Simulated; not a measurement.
# Lattice dynamics of RbBr (Fm-3m), part 3 of 3

Wanted: phonon frequencies of RbBr (Fm-3m) and what follows from them.

DFT LDA, scalar-relativistic, plane waves, PAW; PAW set soft_1.

So far, highest frequency on the path or at a solved wavevector (cm⁻¹): step 5 (the dispersion) 132. The relaxed cell has a = 6.669 Å (conventional setting).

The database entry behind the starting cell differs from later determinations by our own check (about 0.5 % short), so it need not match the best structure at ambient conditions.

**6. The same by displaced supercells**

Finite displacements in a 2×2×2 supercell give force constants from forces alone. They are exact at the wavevectors that the supercell holds, where they check the linear-response result.

File input.yaml:

```yaml
crystal:
  lattice:
    - [0.0, 3.3344048055, 3.3344048055]
    - [3.3344048055, 0.0, 3.3344048055]
    - [3.3344048055, 3.3344048055, 0.0]
  atoms:
    - { symbol: Rb, position: [0.0, 0.0, 0.0] }
    - { symbol: Br, position: [0.5, 0.5, 0.5] }
kpoints:
  mp_grid: { grid: [8, 8, 8] }
hamiltonian:
  xc: lda
  pseudopotentials: { kind: paw, paw: { folder: soft_1 }, xc_functional: pbe }
scf:
  occupations: { method: fixed }
output:
  eigenvalues: true
phonons:
  method: fd
  supercell: [2, 2, 2]
  temperatures: { t_max: 1000, t_step: 50 }
  qpath:
    path:
      - [[0.0, 0.0, 0.0], [0.5, 0.0, 0.5], [0.625, 0.25, 0.625]]
      - [[0.375, 0.375, 0.75], [0.0, 0.0, 0.0], [0.5, 0.5, 0.5], [0.5, 0.25, 0.75], [0.5, 0.0, 0.5]]
    npoints: 10
  non_analytic_term:
    high_frequency_dielectric_tensor: [[2.7295, 0.0, 0.0], [0.0, 2.7295, 0.0], [0.0, 0.0, 2.7295]]
    born_effective_charges:
      - { species: Rb, tensor: [[1.1414, 0.0, 0.0], [0.0, 1.1414, 0.0], [0.0, 0.0, 1.1414]] }
      - { species: Br, tensor: [[-1.1414, 0.0, 0.0], [0.0, -1.1414, 0.0], [0.0, 0.0, -1.1414]] }
    source: "zone-centre run at this cell"
```

Launch:

```bash
$ dft run input.yaml --threads 4 --pin off --max-ram 10240MiB --backend cpu --events-out ev --progress --plain --runs-dir out
```

Numbers of over 12 decimals in the logs are rounded to 6 here.

The log of the run:

```text
[...]
Crystal: 16 atoms, lattice volume = 593.164 Å³
Basis set: ecut = 420 eV, 11575 PW (Γ)
Bands: 80, of which v1, the nominal top of the filled ones, is band 64 counted from 1 (63 counted from 0)
Symmetry: 384 space group operations
k-points: 8 of 64
[...]
SCF iter   1: F=—  HF=-46945.217232 eV  |F-HF|=—  |Δ(HF+E_count)|=         —  Δρ=9.81e-8  dr2=4.46e-11  ethr=1.00e-12  ⟨swp⟩=3.0  Hψ=1597  notcnv=0
[...]
SCF iter   2: F=-46945.217232 eV  HF=-46945.217232 eV  |F-HF|=0.00e0  |Δ(HF+E_count)|=  1.46e-11  Δρ=4.37e-8  dr2=5.63e-12  ethr=1.00e-12  ⟨swp⟩=3.6  Hψ=1655  notcnv=0
SCF 1 converged in 2 iterations: F = -46945.217232 eV  dr2 = 5.63e-12
[...]
Symmetry: 8 space group operations
k-points: 13 of 64 (time reversal used)
[...]
SCF iter   1: F=—  HF=-46945.217230 eV  |F-HF|=—  |Δ(HF+E_count)|=         —  Δρ=3.09e-5  dr2=1.24e-5  ethr=1.39e-9  ⟨swp⟩=4.5  Hψ=4458  notcnv=0  defer=94
eigensolver tolerance schedule calibrated: the retry pair's looser diagonalisation under-reported the residual by θ = 0.86 (0.13/decade); ethr = c·dr2/N_el runs at the constant in force after the calibration composes with the one it found (an armed cap, an earlier calibration), c = 5.5e-2
SCF iter   2: F=—  HF=-46945.217226 eV  |F-HF|=—  |Δ(HF+E_count)|=   4.05e-6  Δρ=1.05e-5  dr2=1.45e-6  ethr=1.39e-9  ⟨swp⟩=2.0  Hψ=1706  notcnv=0  defer=94
[...]
SCF iter   6: F=-46945.217225 eV  HF=-46945.217225 eV  |F-HF|=7.28e-12  |Δ(HF+E_count)|=  3.64e-11  Δρ=2.32e-8  dr2=4.01e-12  ethr=1.00e-12  ⟨swp⟩=5.0  Hψ=5182  notcnv=0
SCF 2 converged in 6 iterations: F = -46945.217225 eV  dr2 = 4.01e-12
[...]
SCF iter   6: F=-46945.217226 eV  HF=-46945.217226 eV  |F-HF|=2.18e-11  |Δ(HF+E_count)|=  7.28e-12  Δρ=1.30e-8  dr2=1.38e-12  ethr=1.00e-12  ⟨swp⟩=5.9  Hψ=4821  notcnv=0
SCF 3 converged in 6 iterations: F = -46945.217226 eV  dr2 = 1.38e-12
[...]
SCF converged after 2 iterations
Free energy (F): -46945.217232 eV
[...]
Internal energy: -46945.217232 eV  (E = F + TS)
E sigma→0 (E₀):  -46945.217232 eV
Fermi energy:    1.542963 eV
[...]
--- Band table (eV; the first three rows and the last of 8) ---
  k-point 0: bands = [... 60 lower, 1.3771, 1.5430, 1.5430, 1.5430, 5.6997, 6.7450, 6.7450, 6.7450, ... 12 higher]
  k-point 1: bands = [... 60 lower, 1.3340, 1.3340, 1.4697, 1.4697, 6.1323, 7.0170, 7.0170, 7.0170, ... 12 higher]
  k-point 2: bands = [... 60 lower, 1.3028, 1.3028, 1.3028, 1.3028, 7.1009, 7.1009, 7.7037, 7.7037, ... 12 higher]
  k-point 7: bands = [... 60 lower, 1.3729, 1.3729, 1.3729, 1.3729, 7.5822, 7.5822, 7.5822, 7.5822, ... 12 higher]
--- Phonons: 2 displaced members + reference (amplitude 0.0025 Å, Σ member SCF iterations 12) ---
  symmetry images taken by strict's conditions (phonons.symmetry_images: auto; settled by no image being taken that strict refuses); asymmetry of the core-correction force 4.4e-14 eV/Å at the most on a site, 3.5e-13 eV/Å summed over every site of the supercell
  ASR residual: 4.557e-5 → 0.000e0 eV/Å²; symmetrization residual: 4.912e-5 eV/Å²
  largest component of a force at the reference: 2.7e-28 eV/Å
  ASR residual per site (eV/Å²): 3.31e-5 4.56e-5
  Γ frequencies (cm⁻¹): 0.00 0.00 0.00 99.23 99.23 99.23
[...]
```

It took 29 s on 4 threads of Arm Neoverse V1, shared host; peak memory 1.3 GiB.

Numbers from this step:

* atoms in the supercell: 16
* sum-rule residual before enforcement: 4.56e-5 eV/Å²

Interpolated from a 2×2×2 supercell, with the LO-TO term (at Γ the limit along the path; where Γ stands inside the path, tables give the limit on arrival). The phonon branches at the labelled points (cm⁻¹):

| point | branch 1 | branch 2 | branch 3 | branch 4 | branch 5 | branch 6 |
| --- | --- | --- | --- | --- | --- | --- |
| Γ | 0 | 0 | 0 | 99 | 99 | 132 |
| X | 30 | 30 | 57 | 102 | 102 | 105 |
| U | 46 | 51 | 60 | 95 | 99 | 105 |
| jump to K | 46 | 51 | 60 | 95 | 99 | 105 |
| Γ | 0 | 0 | 0 | 99 | 99 | 132 |
| L | 72 | 72 | 77 | 77 | 93 | 101 |
| W | 46 | 46 | 78 | 78 | 104 | 104 |
| X | 30 | 30 | 57 | 102 | 102 | 105 |

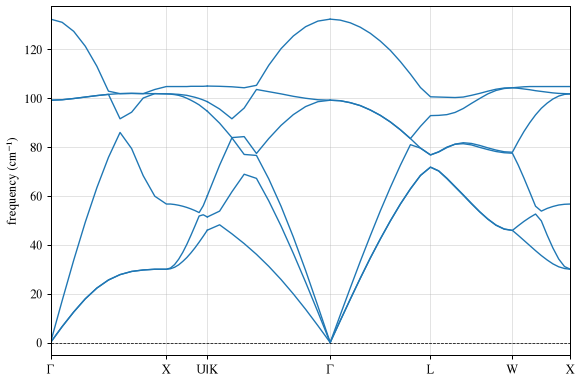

Phonon branches along the path.

The phonon density of states has structure finer than the step of the table below, so its rows give means over 5 cm⁻¹, whole bins alone (the curve runs from 1 to 133 cm⁻¹). Peaks (cm⁻¹: height): 77.0: 0.0772, 103.0: 0.219.

Tetrahedra on a 16×16×16 mesh, mean over bins of 2 cm-1. Interpolated from a 2×2×2 supercell. Table of phonon density of states by wavenumber; means over each step:

| wavenumber (cm⁻¹) | phonon density of states (1/cm⁻¹/cell) |
| --- | --- |
| 5 | 2.0e-4 |
| 10 | 0.00123 |
| 15 | 0.00323 |
| 20 | 0.00661 |
| 25 | 0.0126 |
| 30 | 0.0300 |
| 35 | 0.0453 |
| 40 | 0.0515 |
| 45 | 0.0578 |
| 50 | 0.0620 |
| 55 | 0.0620 |
| 60 | 0.0597 |
| 65 | 0.0569 |
| 70 | 0.0482 |
| 75 | 0.0621 |
| 80 | 0.0556 |
| 85 | 0.0726 |
| 90 | 0.0762 |
| 95 | 0.0973 |
| 100 | 0.158 |
| 105 | 0.124 |
| 110 | 0.0213 |
| 115 | 0.0143 |
| 120 | 0.0105 |
| 125 | 0.00734 |
| 130 | 0.00321 |

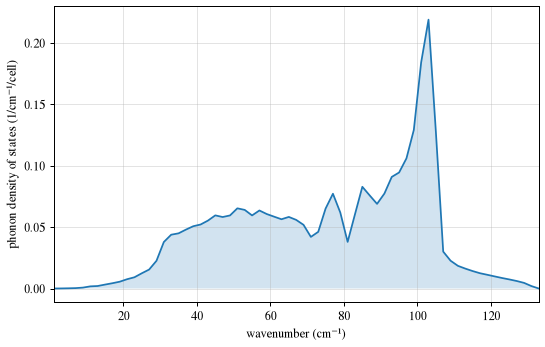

Phonon density of states, plotted against wavenumber.

At Γ the two methods differ by at most 0.0 cm⁻¹.

**7. Outcome**

```
space group after relaxation (within 0.01 Å)            : Fm-3m
volume per atom                                         : 37.1 Å³
gap on the k-mesh                                       : 4.16 eV
highest optical mode at the zone centre (no LO-TO term) : 99.2 cm⁻¹
top of the zone-centre spectrum with the field          : 132 cm⁻¹
lowest optical zone-centre mode                         : 99.2 cm⁻¹
mean high-frequency dielectric constant                 : 2.73
mean static dielectric constant                         : 4.86
largest Born charge (third of the trace)                : 1.14 e
lowest mode on the q mesh (acoustic modes at Γ apart)   : 22.0 cm⁻¹
highest frequency on the path or at a solved wavevector : 132 cm⁻¹
zero-point energy per atom                              : 14.2 meV
heat capacity at 300 K                                  : 24.6 J/(mol atoms K)
vibrational entropy at 300 K                            : 52.0 J/(mol atoms K)
Debye temperature (second moment)                       : 150 K
imaginary modes on the 4×4×4 q mesh                     : none
```

What this shows: The structure is a minimum as far as tested: no mode is imaginary at the 8 irreducible wavevectors of the 4×4×4 mesh, and the softest away from the acoustic zeros lies at 22 cm⁻¹. Without the field, the optical modes at Γ form one degenerate level at 99 cm⁻¹. With the macroscopic field of the longitudinal modes the top of the zone-centre spectrum lies at 132 cm⁻¹, against 99 cm⁻¹ without it. Lattice motion raises the mean dielectric constant from 2.729 to 4.856. The strongest infrared line is at 99 cm⁻¹. Finite displacements and linear response differ by 0.0 cm⁻¹ in the highest zone-centre mode. The PAW files were made for PBE and serve the other functionals too. These are harmonic frequencies at zero temperature: anharmonic shifts, linewidths and thermal expansion are left out.

[Logs are printed without paths, hosts, clocks, repeated set-up lines and the standing remarks that a program may print on its own settings, such as how far it seeks lower states.]

[Hosts, paths, dates, database ids (printed as entryN), source tags and the programs' standing remarks are cut or masked in the printed files.]
